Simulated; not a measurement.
# Al: an energy map of one atom

The task, for Al: map the energy of atom 1 (Al) over a plane.

Method: DFT PBEsol, scalar-relativistic, plane waves, PAW.

3 further runs of the same task are left out: 3 set aside as unsound or not needed.

## (1) Starting point

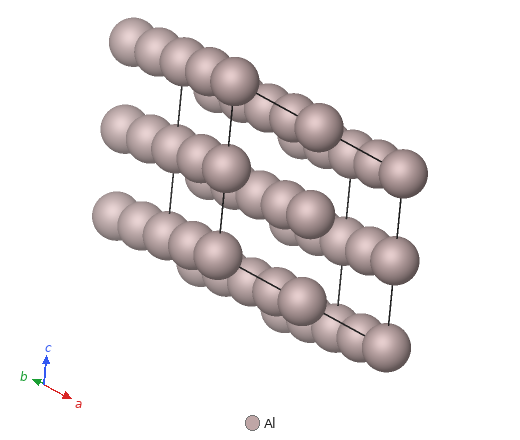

Start, viewed slightly off an axis; aluminium light grey. 1×2×1 cells are drawn. Atoms on the faces are drawn again on the opposite ones.

As a file:

```
CELL_PARAMETERS angstrom
-3.21288 -3.21288 3.21288
3.21288 -3.21288 -3.21288
3.21288 3.21288 3.21288
ATOMIC_POSITIONS crystal
Al 0.50000 0.50000 0.00000
Al 0.00000 0.50000 0.00000
Al 0.50000 0.00000 0.00000
Al 0.00000 0.00000 0.00000
Al 0.50000 0.50000 0.50000
Al 0.00000 0.50000 0.50000
Al 0.50000 0.00000 0.50000
Al 0.00000 0.00000 0.50000
```

It goes back to an entry of the Materials Project, which need not be the stable form.

It is built from the cell relaxed beforehand with the same method (16.58 Å³/atom).

## (2) The undisturbed cell

File input.yaml:

```yaml
crystal:
  lattice:
    - [-3.2128780077, -3.2128780077, 3.2128780077]
    - [3.2128780077, -3.2128780077, -3.2128780077]
    - [3.2128780077, 3.2128780077, 3.2128780077]
  atoms:
    - { symbol: Al, position: [0.5, 0.5, 0.0] }
    - { symbol: Al, position: [0.0, 0.5, 0.0] }
    - { symbol: Al, position: [0.5, 0.0, 0.0] }
    - { symbol: Al, position: [0.0, 0.0, 0.0] }
    - { symbol: Al, position: [0.5, 0.5, 0.5] }
    - { symbol: Al, position: [0.0, 0.5, 0.5] }
    - { symbol: Al, position: [0.5, 0.0, 0.5] }
    - { symbol: Al, position: [0.0, 0.0, 0.5] }
basis:
  ecutwfc: 420
kpoints:
  mp_grid: { grid: [14, 14, 14] }
hamiltonian:
  xc: pbesol
scf:
  occupations: { method: gaussian, width: 0.15 }
output:
  forces: true
  stress: true
  eigenvalues: true
```

Run with:

```bash
$ dft run input.yaml --threads 2 --pin off --max-ram 5120MiB --backend cpu --events-out ev --progress --plain --runs-dir out
```

The log of the run:

```text
Warning: RAYON_NUM_THREADS=2 ignored (pool sized by the plan → 2); use --threads N
Engine: dft, aarch64-unknown-linux-gnu
Pseudopotentials: kind: paw
Pseudopotential: Al, paw, valence charge 3, recommended cutoff 420 eV (normal), Al.paw
Functional definition: PBEsol
  exchange = pbesol_x
  correlation = pbesol_c
Crystal: 8 atoms, lattice volume = 132.661 Å³
Basis set: ecut = 420 eV, 2587 PW (Γ), exchange–correlation on 80×80×80 points (8 copies of the dense FFT grid, shifted against one another)
Bands: 20, of which v1, the nominal top of the filled ones, is band 12 counted from 1 (11 counted from 0)
Symmetry: 384 space group operations
Space group: Im-3m (ITA 229), of the structure as read, at distance tolerance 5.1e-5 Å
k-points: 104 of 2744
Non-local potential: Al, projectors of the file, l = 0: 2, l = 1: 2, l = 2: 1
PAW form: soft (Blöchl's): semilocal exchange-correlation on the pseudo side does not see the compensation charge
PAW frozen core: Al, regenerated for the run's functional, and the local potential with it (the file was generated under x = pbe(κ = 0.804, μ = 0.2195149727645171), c = pbe(β = 0.06672455060314922))
PAW one-centre angular grid: Al, 110 points (default); XC on 64 Gauss nodes
Initial density: superposition of atomic densities (neutral atoms: chi_scale 0, normalization atom), corrected by the library's trained network
Initial wavefunctions: pseudopotential atomic-orbital guess
Functional: x = pbesol(κ = 0.804, μ = 0.12345679012345678), c = pbesol(β = 0.046)
SCF iter   1: F=—  HF=-4195.622355 eV  |F-HF|=—  |Δ(HF+E_count)|=         —  Δρ=4.73e-4  dr2=1.39e-4  ethr=1.77e-3  ⟨swp⟩=7.1  Hψ=12166  notcnv=0  defer=1
preconditioner: auto → Kerker (q_TF=auto, 2.052 Å⁻¹)  [metal: Δε(μ)=0.022 eV  Ē_g=6.646 eV  σ=0.150 eV  W_gap=0.08  n_scr=18 (ndim 8)  ℏωp=15.8 eV  f_vac=0.000  D(μ)=3.38/eV (n_scr^D=18)]
SCF iter   2: F=—  HF=-4195.622611 eV  |F-HF|=—  |Δ(HF+E_count)|=   2.56e-4  Δρ=2.84e-4  dr2=6.63e-5  ethr=5.81e-7  ⟨swp⟩=2.1  Hψ=4070  notcnv=0  defer=1
SCF iter   3: F=—  HF=-4195.622659 eV  |F-HF|=—  |Δ(HF+E_count)|=   4.75e-5  Δρ=1.83e-5  dr2=2.58e-7  ethr=2.76e-7  ⟨swp⟩=2.6  Hψ=3049  notcnv=0  defer=1
SCF iter   4: F=—  HF=-4195.622658 eV  |F-HF|=—  |Δ(HF+E_count)|=   5.45e-7  Δρ=1.17e-5  dr2=1.92e-7  ethr=1.07e-9  ⟨swp⟩=2.2  Hψ=3096  notcnv=0  defer=1
iter 5 did not close the SCF: its close was put off for the readings that it lacked (scf_convergence_deferred on its scf_iter line)
SCF iter   5: F=-4195.622658 eV  HF=-4195.622658 eV  |F-HF|=6.65e-9  |Δ(HF+E_count)|=   1.13e-7  Δρ=2.41e-6  dr2=9.00e-9  ethr=8.01e-10  ⟨swp⟩=2.0  Hψ=3102  notcnv=0  defer=1
SCF iter   6: F=-4195.622658 eV  HF=-4195.622658 eV  |F-HF|=1.95e-10  |Δ(HF+E_count)|=   5.86e-9  Δρ=4.69e-7  dr2=3.18e-10  ethr=3.75e-11  ⟨swp⟩=4.7  Hψ=8458  notcnv=0
SCF 1 converged in 6 iterations: F = -4195.622658 eV  dr2 = 3.18e-10
SCF converged after 6 iterations
Free energy (F): -4195.622658 eV
Harris-Foulkes:  -4195.622658 eV  (|F-HF|=1.95e-10)
Internal energy: -4195.584617 eV  (E = F + TS)
E sigma→0 (E₀):  -4195.603638 eV
Entropy (-TS):   -0.038041 eV (-4.755 meV/atom)
Fermi energy:    7.822164 eV
--- Per-component energies (eV) ---
  E_band       = 82.825518
  E_kinetic    = 181.444962
  E_local      = 77.661413  (includes V_loc(G=0)·N_el)
  E_nonlocal   = 84.327482
  E_hartree    = 0.514720
  E_xc         = -314.887429
  E_vxc        = -232.715958  (∫ρ·V_xc dr)
  E_paw        = -3637.620581  (= ΣΔE_a)
  E_vpaw       = -28.921826  (= ΣTr[D̂ρ^β])
  E_aug_tail   = -0.000018  (compensation charges beyond the density's cutoff)
  E_ewald      = -587.178277
  E_core_change = 0.153112  (= ΣΔE_core)
  E_smearing   = -0.038041  (= −TS)
  E_closure    = 0.000000  (closes the sum)
  Σ components = -4195.622658   (vs F -4195.622658, Δ=0.00e0)
--- Forces (eV/Å), atoms counted from 1 ---
  atom   1  Al     0.00000000    -0.00000000    -0.00000000
  atom   2  Al     0.00000000     0.00000000     0.00000000
  atom   3  Al     0.00000000    -0.00000000    -0.00000000
  atom   4  Al     0.00000000     0.00000000     0.00000000
  atom   5  Al     0.00000000    -0.00000000    -0.00000000
  atom   6  Al     0.00000000     0.00000000     0.00000000
  atom   7  Al     0.00000000    -0.00000000    -0.00000000
  atom   8  Al     0.00000000    -0.00000000     0.00000000
  max |Σ_I F_I| component: 1.01e-30 eV/Å
--- Stress (GPa, compression-positive) ---
       -0.048456      -0.000000       0.000000
       -0.000000      -0.048456       0.000000
       -0.000000       0.000000      -0.048456
  P = ⅓ Tr σ = -0.0485 GPa (-0.485 kbar)
--- Band table (eV; the first three rows and the last of 104) ---
  k-point 0: bands = ["-3.2522", "3.5387", "3.5387", "3.5387", "3.5387", "3.5387", "3.5387", "3.9789", "3.9789", "3.9789", "3.9789", "3.9789", "3.9789", "9.6906", "9.6906", "9.6906", "10.8045", "10.8045", "13.3548", "15.9424"]
  k-point 1: bands = ["-3.2156", "2.7871", "3.2558", "3.2558", "3.2558", "3.2558", "3.5726", "4.0147", "4.3301", "4.3301", "4.3301", "4.3301", "4.7946", "9.1734", "9.3607", "9.7223", "11.0352", "11.3899", "13.5463", "15.1162"]
  k-point 2: bands = ["-3.1060", "1.9172", "2.8917", "2.8917", "2.8917", "2.8917", "3.6742", "4.1221", "4.8989", "4.8989", "4.8989", "4.8989", "5.8569", "8.3889", "8.7367", "9.8178", "11.3975", "12.3797", "14.0863", "14.1851"]
  k-point 103: bands = ["0.2883", "0.2883", "0.2883", "0.2883", "0.2883", "0.2883", "6.8611", "6.8611", "6.8611", "6.8611", "6.8611", "6.8611", "8.1962", "8.1962", "12.8212", "12.8212", "12.8212", "12.8212", "12.8212", "12.8212"]
```

Run time: 6.5 s. Hardware: 2 threads of Arm Neoverse V2, shared host; peak memory 0.5 GiB.

The cell is repeated 8 times, 8 atoms in all. The reference gives a free energy of -4195.6227 eV, pressure -0.05 GPa, largest force 0.000 eV/Å and gap on the mesh none (metal).

## (3) Next: an energy map of one atom

Atom 1 (Al) is moved by p along (0.707, 0.707, 0.000) and q along (0.000, 0.000, 1.000) (Å), all else fixed; its images in the other cells move with it. Points alike by symmetry are run once.

## (4) At p = -0.300, q = -0.300

input.yaml, as its differences from that of step 2:

```diff
@@ -6,3 +6,3 @@
   atoms:
-    - { symbol: Al, position: [0.5, 0.5, 0.0] }
+    - { symbol: Al, position: [0.4863256611, 0.5, -0.0796998879] }
     - { symbol: Al, position: [0.0, 0.5, 0.0] }
@@ -26 +26,5 @@
   eigenvalues: true
+  write_density: true
+  write_potential: true
+  elf: true
+  volumetric_format: npy
```

Run with:

```bash
$ dft run input.yaml --threads 2 --pin off --max-ram 5120MiB --backend cpu --events-out ev --progress --plain --runs-dir out
```

The log of the run (excerpt; [...] marks lines left out):

```text
Warning: RAYON_NUM_THREADS=2 ignored (pool sized by the plan → 2); use --threads N
[...]
[... 3 set-up lines as earlier in the session ...]
[...]
Crystal: 8 atoms, lattice volume = 132.661 Å³
Basis set: ecut = 420 eV, 2587 PW (Γ), exchange–correlation on 80×80×80 points (8 copies of the dense FFT grid, shifted against one another)
[...]
  atom   8  Al    -0.30172378     0.49373679    -0.26433393
[...]
--- Stress (GPa, compression-positive) ---
        1.747288       1.054115       1.302353
        1.054115       1.747288       1.302353
        1.302353       1.302353       1.349389
  P = ⅓ Tr σ = 1.6147 GPa (16.147 kbar)
--- Band table (eV; the first three rows and the last of 744) ---
  k-point 0: bands = ["-3.2991", "2.9631", "3.2975", "3.3276", "3.5171", "3.5189", "3.5465", "3.9587", "3.9615", "3.9813", "4.1143", "4.1383", "4.5537", "9.6793", "9.6865", "9.7174", "10.7503", "10.7553", "13.1887", "15.1901"]
[...]
```

Wall time 90 s (2 threads of Arm Neoverse V2, shared host); peak memory 1.8 GiB.

Axes a, b and c in the maps are those of this run's conventional cell (a, b, c = 6.426, 9.087, 5.565 Å).

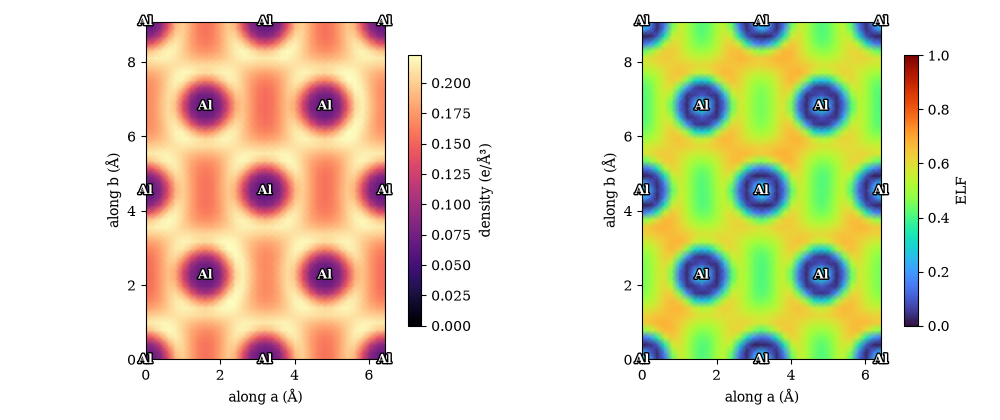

Density (left) and ELF (right) in a lattice plane of the grid's cell (edges 6.43 and 9.09 Å, at 0.000 of the third edge), which holds Al. Only atoms in the plane are labelled. Both are smooth fields of the valence electrons: close to the nuclei they are not physical.

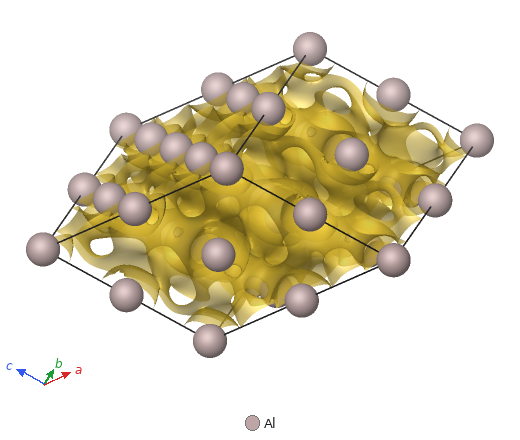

Surface of ELF = 0.55, drawn in one cell.

Outside the cores ELF peaks at 0.80 on the Al–Al line, 1.1 Å from Al; 0.61 in the shell around Al, 1.0 Å from Al.

## (5) At p = -0.300, q = 0.000

input.yaml, as its differences from that of step 4:

```diff
@@ -6,3 +6,3 @@
   atoms:
-    - { symbol: Al, position: [0.4863256611, 0.5, -0.0796998879] }
+    - { symbol: Al, position: [0.5330127745, 0.5, -0.0330127745] }
     - { symbol: Al, position: [0.0, 0.5, 0.0] }
@@ -26,5 +26 @@
   eigenvalues: true
-  write_density: true
-  write_potential: true
-  elf: true
-  volumetric_format: npy
```

Run with:

```bash
$ dft run input.yaml --threads 2 --pin off --max-ram 5120MiB --backend cpu --events-out ev --progress --plain --runs-dir out
```

The log of the run (excerpt; [...] marks lines left out):

```text
Warning: RAYON_NUM_THREADS=2 ignored (pool sized by the plan → 2); use --threads N
[...]
[... 3 set-up lines as earlier in the session ...]
[...]
Crystal: 8 atoms, lattice volume = 132.661 Å³
Basis set: ecut = 420 eV, 2587 PW (Γ), exchange–correlation on 80×80×80 points (8 copies of the dense FFT grid, shifted against one another)
[...]
  atom   8  Al     0.08146304     0.08146304     0.00000000
[...]
--- Stress (GPa, compression-positive) ---
        0.616324       0.825225       0.000000
        0.825225       0.616324       0.000000
        0.000000      -0.000000       1.028424
  P = ⅓ Tr σ = 0.7537 GPa (7.537 kbar)
--- Band table (eV; the first three rows and the last of 428) ---
  k-point 0: bands = ["-3.2760", "3.1681", "3.4202", "3.4393", "3.5073", "3.5104", "3.5322", "3.9686", "3.9944", "3.9965", "4.0418", "4.0672", "4.3427", "9.6691", "9.7009", "9.7072", "10.7750", "10.7815", "13.2711", "15.3934"]
[...]
```

Wall time 38 s (2 threads of Arm Neoverse V2, shared host); peak memory 1.1 GiB.

## (6) p = 0.000, q = -0.300

input.yaml, as its differences from that of step 5:

```diff
@@ -6,3 +6,3 @@
   atoms:
-    - { symbol: Al, position: [0.5330127745, 0.5, -0.0330127745] }
+    - { symbol: Al, position: [0.4533128866, 0.5, -0.0466871134] }
     - { symbol: Al, position: [0.0, 0.5, 0.0] }
```

Run with:

```bash
$ dft run input.yaml --threads 2 --pin off --max-ram 5120MiB --backend cpu --events-out ev --progress --plain --runs-dir out
```

The log of the run (excerpt; [...] marks lines left out):

```text
Warning: RAYON_NUM_THREADS=2 ignored (pool sized by the plan → 2); use --threads N
[...]
[... 3 set-up lines as earlier in the session ...]
[...]
Crystal: 8 atoms, lattice volume = 132.661 Å³
Basis set: ecut = 420 eV, 2587 PW (Γ), exchange–correlation on 80×80×80 points (8 copies of the dense FFT grid, shifted against one another)
[...]
  atom   8  Al    -0.42577076     0.42577076    -0.28290665
[...]
--- Stress (GPa, compression-positive) ---
        0.955645      -0.000000      -0.000000
       -0.000000       0.955645      -0.000000
       -0.000000       0.000000       0.289223
  P = ⅓ Tr σ = 0.7335 GPa (7.335 kbar)
--- Band table (eV; the first three rows and the last of 244) ---
  k-point 0: bands = ["-3.2761", "3.1887", "3.3971", "3.3971", "3.5164", "3.5390", "3.5390", "3.9662", "3.9719", "3.9858", "4.0812", "4.0812", "4.3241", "9.6698", "9.6698", "9.7365", "10.7734", "10.7849", "13.2762", "15.4644"]
[...]
```

It took 22 s on 2 threads of Arm Neoverse V2, shared host; peak memory 0.77 GiB.

## (7) At p = -0.300, q = -0.150

input.yaml, as its differences from that of step 6:

```diff
@@ -6,3 +6,3 @@
   atoms:
-    - { symbol: Al, position: [0.4533128866, 0.5, -0.0466871134] }
+    - { symbol: Al, position: [0.5096692178, 0.5, -0.0563563312] }
     - { symbol: Al, position: [0.0, 0.5, 0.0] }
@@ -26 +26,5 @@
   eigenvalues: true
+  write_density: true
+  write_potential: true
+  elf: true
+  volumetric_format: npy
```

Run with:

```bash
$ dft run input.yaml --threads 2 --pin off --max-ram 5120MiB --backend cpu --events-out ev --progress --plain --runs-dir out
```

The log of the run (excerpt; [...] marks lines left out):

```text
[...]
SCF converged after 6 iterations
Free energy (F): -4195.357684 eV
[...]
E sigma→0 (E₀):  -4195.338130 eV
Entropy (-TS):   -0.039107 eV (-4.888 meV/atom)
Fermi energy:    7.807735 eV
[...]
--- Forces (eV/Å), atoms counted from 1 ---
  atom   1  Al     1.08838750     1.08838750     0.81620631
  atom   2  Al    -0.28181097    -0.28181097     0.44890107
  atom   3  Al     0.28170769    -0.11139047    -0.13571254
[...]
--- Stress (GPa, compression-positive) ---
        0.901623       0.882912       0.672055
        0.882912       0.901623       0.672055
        0.672055       0.672055       1.106333
  P = ⅓ Tr σ = 0.9699 GPa (9.699 kbar)
--- Band table (eV; the first three rows and the last of 744) ---
  k-point 0: bands = ["-3.2819", "3.1108", "3.3766", "3.3911", "3.5248", "3.5325", "3.5385", "3.9662", "3.9709", "3.9763", "4.0771", "4.0909", "4.4052", "9.6807", "9.6964", "9.7019", "10.7700", "10.7731", "13.2486", "15.3358"]
[...]
```

It took 90 s on 2 threads of Arm Neoverse V2, shared host; peak memory 1.8 GiB.

The maps below are laid out on this run's own conventional cell (a, b, c = 6.426, 9.087, 5.565 Å).

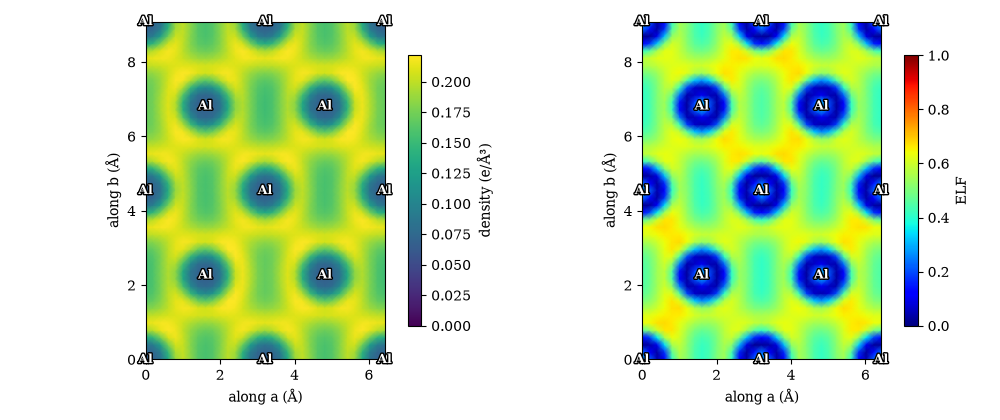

Density (left) and ELF (right) in a lattice plane of the grid's cell (edges 6.43 and 9.09 Å, at 0.000 of the third edge), which holds Al. Only atoms in the plane are labelled. Both are smooth fields of the valence electrons: close to the nuclei they are not physical.

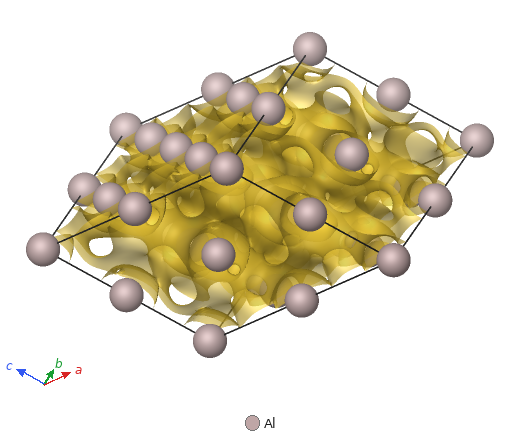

Surface of ELF = 0.55, drawn in one cell.

The highest ELF values outside the cores: 0.77 on the Al–Al line, 1.2 Å from Al; 0.61 in the shell around Al, 1.1 Å from Al.

(Continued in part 2 of 2.)
